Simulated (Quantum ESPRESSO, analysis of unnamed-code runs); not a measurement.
**YOF (P4/nmm):V_O, the line between charges +1/0 (Quantum ESPRESSO)**

How strongly does a change of charge (+1/0) at V_O couple to the lattice of YOF (P4/nmm)? Model: a cell of 48 host atoms with 1 O taken out.

Method: Quantum ESPRESSO plane-wave DFT, LDA, GBRV 1.5 LDA potentials; two charge states of a defect supercell and the line between their minima, in Quantum ESPRESSO 7.5.

## (1) The starting structure

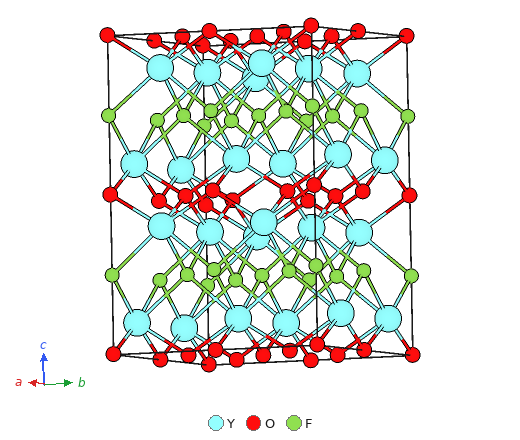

Start, viewed slightly off an axis; yttrium teal, oxygen red, fluorine green. Some periodic images of atoms are drawn too.

The cell holds 47 atoms: 16 Y, 15 O and 16 F. Cell: a = 7.542 Å, b = 7.542 Å, c = 10.711 Å, α = 90.0°, β = 90.0°, γ = 90.0°. It derives from YOF. Nearest the centre at fractional (0.500, 0.500, 0.750): Y44 at 2.20 Å, Y19 at 2.20 Å, Y32 at 2.20 Å, Y43 at 2.21 Å, O45 at 2.66 Å, O34 at 2.66 Å, O10 at 2.67 Å, F47 at 2.68 Å. The cell carries charge +1.

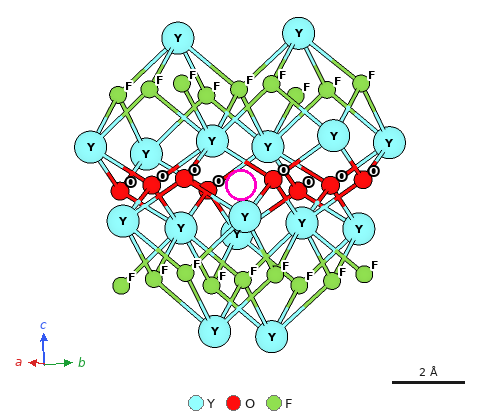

The atoms within 5 Å of the centre. A ring marks the centre wherever it is empty.

The host's cell was relaxed beforehand at this level; the supercell's shortest repeat is 7.5 Å, and it is sampled at the zone centre.

## (2) Relaxation at charge +1

Each charge is relaxed from slightly displaced atoms, without symmetry and at a held total moment; a net charge is offset by a uniform background.

Contents of pw.in:

```
&CONTROL
  calculation = 'relax'
  prefix = 'pwscf'
  outdir = './tmp'
  pseudo_dir = './pseudo'
  tprnfor = .true.
  disk_io = 'low'
  nstep = 90
  forc_conv_thr = 0.00047
  etot_conv_thr = 0.0001
/
&SYSTEM
  ibrav = 0
  A = 7.54225329
  nat = 47
  ntyp = 3
  ecutwfc = 45
  ecutrho = 360
  nbnd = 197
  occupations = 'smearing'
  smearing = 'fd'
  degauss = 0.00073499
  nspin = 2
  starting_magnetization(1) = 0.0455
  starting_magnetization(2) = 0.0833
  starting_magnetization(3) = 0.0714
  tot_magnetization = 1
  tot_charge = 1
  nosym = .true.
/
&ELECTRONS
  conv_thr = 5d-08
  electron_maxstep = 100
  mixing_beta = 0.3
/
&IONS
  ion_dynamics = 'bfgs'
/
ATOMIC_SPECIES
Y     88.9058 y_lda_v1.4.uspp.F.UPF
O     15.9990 o_lda_v1.2.uspp.F.UPF
F     18.9984 f_lda_v1.4.uspp.F.UPF
CELL_PARAMETERS alat
   1.0000000005    0.0000000000    0.0000000000
   0.0000000000    1.0000000005    0.0000000000
   0.0000000000    0.0000000000    1.4201780488
ATOMIC_POSITIONS alat
Y      0.2523419869    0.0001137649    0.5078109286
Y     -0.0048431684    0.2523480751    0.2011350766
O     -0.0017175476   -0.0018182249    0.3581386047
O      0.2506551982    0.2529636342    0.3563509782
F      0.2491506515    0.2487048157    0.0007358935
F      0.0040989993   -0.0006036173   -0.0004461828
Y      0.2504235842   -0.0023252360    1.2127274881
Y     -0.0000176190    0.2466365051    0.9171550463
O     -0.0007499897   -0.0019655793    1.0681789231
O      0.2506346198    0.2478153003    1.0671955929
F      0.2511367846    0.2555120826    0.7113962179
F      0.0017842502    0.0010065968    0.7092529338
Y      0.2517582649    0.4993316447    0.5096192117
Y     -0.0018281855    0.7524609068    0.2009829150
O      0.0005865186    0.5001366960    0.3550626996
O      0.2480439313    0.7472064589    0.3565259571
F      0.2516583493    0.7457704388    0.0003175689
F      0.0017610158    0.4998819655   -0.0001474891
Y      0.2525173037    0.4988133772    1.2188813306
Y     -0.0009925788    0.7478899387    0.9130794153
O     -0.0019460227    0.5001504345    1.0654200309
O      0.2482087404    0.7513131449    1.0640277786
F      0.2519210765    0.7516775686    0.7068045496
F      0.0005598769    0.4993818763    0.7127493419
Y      0.7476249664   -0.0002375501    0.5089235684
Y      0.4972336069    0.2513702302    0.2032541703
O      0.4997325347   -0.0049698085    0.3568864959
O      0.7484603562    0.2493768251    0.3533592659
F      0.7504249584    0.2486471143    0.0004060270
F      0.4998688442    0.0025039008    0.0016843210
Y      0.7476693665    0.0009613050    1.2156492213
Y      0.4994810964    0.2502093780    0.9143930778
O      0.5028782547    0.0044216958    1.0625030474
O      0.7497946424    0.2503702020    1.0629537143
F      0.7463657496    0.2499258149    0.7126662720
F      0.5011464925    0.0011796386    0.7095378140
Y      0.7520440285    0.4983958670    0.5060383288
Y      0.5001888926    0.7495746445    0.1998906819
O      0.5004092902    0.5005713122    0.3543588549
O      0.7493804433    0.7472721433    0.3528947674
F      0.7477382568    0.7496465959   -0.0009881676
F      0.4991414590    0.4997490251    0.0010865905
Y      0.7501567744    0.5032808737    1.2169274788
Y      0.4983488538    0.7476434947    0.9120883349
O      0.7489488295    0.7499742161    1.0629541338
F      0.7463013804    0.7496555601    0.7080533760
F      0.4979622840    0.5000194422    0.7100383403
K_POINTS gamma
```

On the command line:

```
> OMP_NUM_THREADS=1 mpirun -n 4 pw.x -in pw.in > pw.out
```

Log:

```text
[shortened: banners, details of potentials and solvers, and blank lines are left out]
     gamma-point specific algorithms are used
     one sub-group per band group will be used
     scalapack distributed-memory algorithm (size of sub-group:  2*  2 procs)
     bravais-lattice index     =            0
     lattice parameter (alat)  =      14.2528  a.u.
     unit-cell volume          =    4111.9018 (a.u.)^3
     number of atoms/cell      =           47
     number of atomic types    =            3
     number of electrons       =       377.00 (up: 189.00, down: 188.00)
     number of Kohn-Sham states=          197
     kinetic-energy cutoff     =      45.0000  Ry
     charge density cutoff     =     360.0000  Ry
     scf convergence threshold =      5.0E-08
     mixing beta               =       0.3000
     number of iterations used =            8  plain     mixing
     energy convergence thresh.=      1.0E-04
     force convergence thresh. =      4.7E-04
     Exchange-correlation=  SLA  PZ   NOGX NOGC
                           (   1   1   0   0   0   0   0)
     nstep                     =           90
     crystal axes: (cart. coord. in units of alat)
               a(1) = (   1.000000   0.000000   0.000000 )
               a(2) = (   0.000000   1.000000   0.000000 )
               a(3) = (   0.000000   0.000000   1.420178 )
     PseudoPot. # 1 for Y  read from file:
     y_lda_v1.4.uspp.F.UPF
     Pseudo is Ultrasoft + core correction, Zval = 11.0
[...]
PseudoPot. # 2 for O  read from file:
     o_lda_v1.2.uspp.F.UPF
     Pseudo is Ultrasoft + core correction, Zval =  6.0
[...]
PseudoPot. # 3 for F  read from file:
     f_lda_v1.4.uspp.F.UPF
     Pseudo is Ultrasoft, Zval =  7.0
     atomic species   valence    mass     pseudopotential
     Y                11.00    88.90580     Y ( 1.00)
     O                 6.00    15.99900     O ( 1.00)
     F                 7.00    18.99840     F ( 1.00)
     Starting magnetic structure
     atomic species   magnetization
     Y               0.045
     O               0.083
     F               0.071
     No symmetry found
     site n.     atom                  positions (alat units)
         1        Y      tau(   1) = (   0.2523420   0.0001138   0.5078109  )
         2        Y      tau(   2) = (  -0.0048432   0.2523481   0.2011351  )
         3        O      tau(   3) = (  -0.0017175  -0.0018182   0.3581386  )
         4        O      tau(   4) = (   0.2506552   0.2529636   0.3563510  )
[...]
number of k points=     1  Fermi-Dirac smearing, width (Ry)=  0.0007
                       cart. coord. in units 2pi/alat
        k(    1) = (   0.0000000   0.0000000   0.0000000), wk =   1.0000000
     Dense  grid:   237108 G-vectors     FFT dimensions: (  90,  90, 125)
     Smooth grid:    83830 G-vectors     FFT dimensions: (  64,  64,  90)
     Check: negative core charge=   -0.000002
     Generating pointlists ...
     new r_m :   0.1184 (alat units)  1.6873 (a.u.) for type    1
     new r_m :   0.1184 (alat units)  1.6873 (a.u.) for type    2
     new r_m :   0.1305 (alat units)  1.8607 (a.u.) for type    3
     starting charge     377.9397, renormalised to     377.0000
     Self-consistent Calculation
     iteration #  1     ecut=    45.00 Ry     beta= 0.30
     total energy              =   -2753.68662475 Ry
     estimated scf accuracy    <      13.43590441 Ry
     total magnetization       =     1.00 Bohr mag/cell
     absolute magnetization    =     2.98 Bohr mag/cell
     iteration #  2     ecut=    45.00 Ry     beta= 0.30
     total energy              =   -2755.63934350 Ry
     estimated scf accuracy    <       0.78526178 Ry
     total magnetization       =     1.00 Bohr mag/cell
[...]
c_bands:  2 eigenvalues not converged
[...]
c_bands:  3 eigenvalues not converged
     c_bands:  1 eigenvalues not converged
[...]
[... 95 further cycles ...]
[...]
iteration #  6     ecut=    45.00 Ry     beta= 0.30
     total energy              =   -2755.97677926 Ry
     estimated scf accuracy    <          9.9E-10 Ry
     total magnetization       =     1.00 Bohr mag/cell
     absolute magnetization    =     1.02 Bohr mag/cell
     iteration #  7     ecut=    45.00 Ry     beta= 0.30
     Magnetic moment per site  (integrated on atomic sphere of radius R)
     atom   1 (R=0.118)  charge=  6.9597  magn=  0.0003
     atom   2 (R=0.118)  charge=  6.9596  magn=  0.0003
     atom   3 (R=0.118)  charge=  5.9555  magn=  0.0002
     atom   4 (R=0.118)  charge=  5.9453  magn= -0.0000
[...]
End of self-consistent calculation
 ------ SPIN UP ------------
          k = 0.0000 0.0000 0.0000 ( 10476 PWs)   bands (ev):
   -31.1284 -31.0793 -31.0700 -31.0696 -31.0639 -31.0513 -31.0474 -31.0470
   -30.7284 -30.6673 -30.6673 -30.6663 -30.6511 -30.6222 -30.6220 -30.6184
   -14.4173 -14.3809 -14.1562 -14.1055 -13.9911 -13.9359 -13.9040 -13.9027
   -13.8852 -13.8664 -13.8251 -13.8248 -13.8070 -13.7672 -13.1613 -13.1563
[...]
------ SPIN DOWN ----------
          k = 0.0000 0.0000 0.0000 ( 10476 PWs)   bands (ev):
   -31.1128 -31.0603 -31.0566 -31.0562 -31.0402 -31.0315 -31.0219 -31.0215
   -30.7278 -30.6666 -30.6666 -30.6656 -30.6506 -30.6217 -30.6216 -30.6179
   -14.4002 -14.3642 -14.1434 -14.0926 -13.9886 -13.9311 -13.9016 -13.9004
   -13.8836 -13.8571 -13.8239 -13.8236 -13.8052 -13.7601 -13.1580 -13.1530
[...]
the spin up/dw Fermi energies are    12.8733   11.4506 ev
!    total energy              =   -2755.97677926 Ry
     estimated scf accuracy    <          2.7E-10 Ry
     smearing contrib. (-TS)   =       0.00000000 Ry
     internal energy E=F+TS    =   -2755.97677926 Ry
     The total energy is F=E-TS. E is the sum of the following terms:
     one-electron contribution =    -651.96736287 Ry
     hartree contribution      =     549.74409684 Ry
     xc contribution           =    -695.41470401 Ry
     ewald contribution        =   -1958.33880921 Ry
     total magnetization       =     1.00 Bohr mag/cell
     absolute magnetization    =     1.02 Bohr mag/cell
     convergence has been achieved in   7 iterations
     Forces acting on atoms (cartesian axes, Ry/au):
     atom    1 type  1   force =     0.00004221   -0.00000888   -0.00026220
     atom    2 type  1   force =    -0.00000418    0.00007341    0.00023617
     atom    3 type  2   force =     0.00009136    0.00011545   -0.00025498
     atom    4 type  2   force =     0.00019014    0.00017249   -0.00017030
[...]
Total force =     0.002215     Total SCF correction =     0.000055
     Energy error            =      8.7E-06 Ry
     Gradient error          =      6.5E-04 Ry/Bohr
     number of scf cycles    =  13
     number of bfgs steps    =  12
     energy             old  =   -2755.9767705375 Ry
     energy             new  =   -2755.9767792599 Ry
     CASE: energy            _new < energy            _old
     new trust radius        =       0.0018893269 bohr
     new conv_thr            =       0.0000000005 Ry
ATOMIC_POSITIONS (alat)
Y                0.2480653404       -0.0001790853        0.5051527057
Y               -0.0003277259        0.2481770399        0.2050943949
O               -0.0004681646       -0.0001274264        0.3552633022
O                0.2497937048        0.2498225276        0.3552259332
[...]
Check: negative core charge=   -0.000002
     Generating pointlists ...
     Self-consistent Calculation
     iteration #  1     ecut=    45.00 Ry     beta= 0.30
     total energy              =   -2755.97678768 Ry
     estimated scf accuracy    <       0.00000353 Ry
     total magnetization       =     1.00 Bohr mag/cell
     absolute magnetization    =     1.02 Bohr mag/cell
     iteration #  2     ecut=    45.00 Ry     beta= 0.30
     total energy              =   -2755.97678752 Ry
     estimated scf accuracy    <       0.00000099 Ry
     total magnetization       =     1.00 Bohr mag/cell
[...]
iteration #  6     ecut=    45.00 Ry     beta= 0.30
     total energy              =   -2755.97678768 Ry
     estimated scf accuracy    <          5.8E-10 Ry
     total magnetization       =     1.00 Bohr mag/cell
     absolute magnetization    =     1.02 Bohr mag/cell
     iteration #  7     ecut=    45.00 Ry     beta= 0.30
     Magnetic moment per site  (integrated on atomic sphere of radius R)
     atom   1 (R=0.118)  charge=  6.9597  magn=  0.0003
     atom   2 (R=0.118)  charge=  6.9597  magn=  0.0003
     atom   3 (R=0.118)  charge=  5.9558  magn=  0.0002
     atom   4 (R=0.118)  charge=  5.9453  magn= -0.0000
[...]
End of self-consistent calculation
 ------ SPIN UP ------------
          k = 0.0000 0.0000 0.0000 ( 10476 PWs)   bands (ev):
   -31.1290 -31.0809 -31.0711 -31.0709 -31.0642 -31.0505 -31.0471 -31.0464
   -30.7286 -30.6681 -30.6679 -30.6670 -30.6502 -30.6207 -30.6205 -30.6169
   -14.4169 -14.3806 -14.1568 -14.1063 -13.9910 -13.9360 -13.9038 -13.9027
   -13.8855 -13.8673 -13.8250 -13.8248 -13.8055 -13.7668 -13.1609 -13.1561
[...]
------ SPIN DOWN ----------
          k = 0.0000 0.0000 0.0000 ( 10476 PWs)   bands (ev):
   -31.1125 -31.0596 -31.0557 -31.0550 -31.0413 -31.0330 -31.0236 -31.0235
   -30.7279 -30.6674 -30.6672 -30.6663 -30.6497 -30.6203 -30.6201 -30.6165
   -14.3998 -14.3638 -14.1439 -14.0932 -13.9886 -13.9312 -13.9014 -13.9003
   -13.8840 -13.8581 -13.8238 -13.8236 -13.8038 -13.7599 -13.1577 -13.1527
[...]
the spin up/dw Fermi energies are    12.8638   11.4414 ev
!    total energy              =   -2755.97678768 Ry
     estimated scf accuracy    <          1.7E-10 Ry
     smearing contrib. (-TS)   =       0.00000000 Ry
     internal energy E=F+TS    =   -2755.97678768 Ry
     The total energy is F=E-TS. E is the sum of the following terms:
     one-electron contribution =    -651.96535728 Ry
     hartree contribution      =     549.74365766 Ry
     xc contribution           =    -695.41453320 Ry
     ewald contribution        =   -1958.34055486 Ry
     total magnetization       =     1.00 Bohr mag/cell
     absolute magnetization    =     1.02 Bohr mag/cell
     convergence has been achieved in   7 iterations
     Forces acting on atoms (cartesian axes, Ry/au):
     atom    1 type  1   force =     0.00009841   -0.00000629   -0.00021524
     atom    2 type  1   force =     0.00005921    0.00020840    0.00013060
     atom    3 type  2   force =     0.00002156    0.00003164   -0.00018202
     atom    4 type  2   force =     0.00027898    0.00024395   -0.00012020
[...]
Total force =     0.001994     Total SCF correction =     0.000045
     Energy error            =      8.4E-06 Ry
     Gradient error          =      4.7E-04 Ry/Bohr
     bfgs converged in  14 scf cycles and  13 bfgs steps
     (criteria: energy <  1.0E-04 Ry, force <  4.7E-04 Ry/Bohr)
     End of BFGS Geometry Optimization
     Final energy             =   -2755.9767876803 Ry
Begin final coordinates
ATOMIC_POSITIONS (alat)
Y                0.2480653404       -0.0001790853        0.5051527057
Y               -0.0003277259        0.2481770399        0.2050943949
O               -0.0004681646       -0.0001274264        0.3552633022
O                0.2497937048        0.2498225276        0.3552259332
[...]
End final coordinates
   JOB DONE.
```

The job ended after 8 min (4 MPI ranks of Arm Neoverse V2, shared host; peak memory 1.4 GiB).

Step by step:

```tsv
step	energy less that of the first step (eV)
0	0.0000
1	-0.7327
2	-1.0399
3	-1.0789
4	-1.1051
5	-1.1169
6	-1.1243
7	-1.1282
8	-1.1301
9	-1.1310
10	-1.1314
11	-1.1317
12	-1.1318
13	-1.1319
```

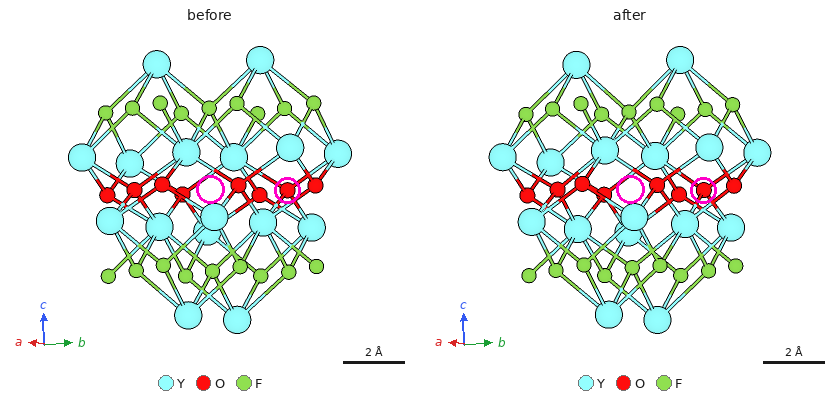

Before and after: the atoms that start within 5 Å of the centre. O22, which moves most, is ringed if it is among them. A ring with no atom in it marks the empty centre.

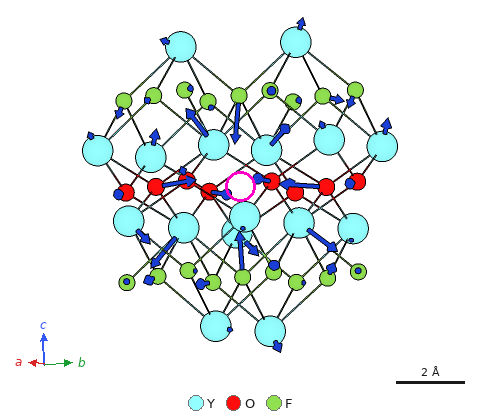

Displacements in the relaxation near the centre, exaggerated; the longest in the cell stands for 0.11 Å. A ring marks the centre wherever it is empty.

The atoms that moved most (Å):

```tsv
atom	dx	dy	dz	length
O22	0.080	-0.080	0.007	0.113
F42	0.009	-0.008	-0.109	0.109
Y44	0.010	0.089	-0.062	0.109
Y19	-0.092	0.007	0.056	0.108
Y32	0.001	-0.074	-0.078	0.107
F47	0.014	0.001	0.102	0.103
O10	0.062	0.082	-0.014	0.103
Y43	0.069	-0.026	0.070	0.102
```

Levels next to the filling edge at the end (bands from 1, the run's own zero):

```tsv
spin	band	energy (eV)	filled by count
up	185	8.479	yes
up	186	8.479	yes
up	187	8.656	yes
up	188	8.656	yes
up	189	11.498	yes
up	190	13.606	no
up	191	13.607	no
up	192	13.811	no
up	193	13.875	no
up	194	14.069	no
down	184	8.302	yes
down	185	8.480	yes
down	186	8.480	yes
down	187	8.657	yes
down	188	8.657	yes
down	189	12.211	no
down	190	13.656	no
down	191	13.656	no
down	192	13.917	no
down	193	13.922	no
```

First to last step the energy falls by 1.132 eV; the largest move, 0.11 Å, is that of O22.

(Continued in part 2 of 2.)

[Logs are printed without paths, hosts, clocks, repeated set-up lines and the standing remarks that a program may print on its own settings, such as how far it seeks lower states.]

[Hosts, paths, dates, database ids (printed as entryN), source tags and the programs' standing remarks are cut or masked in the printed files.]
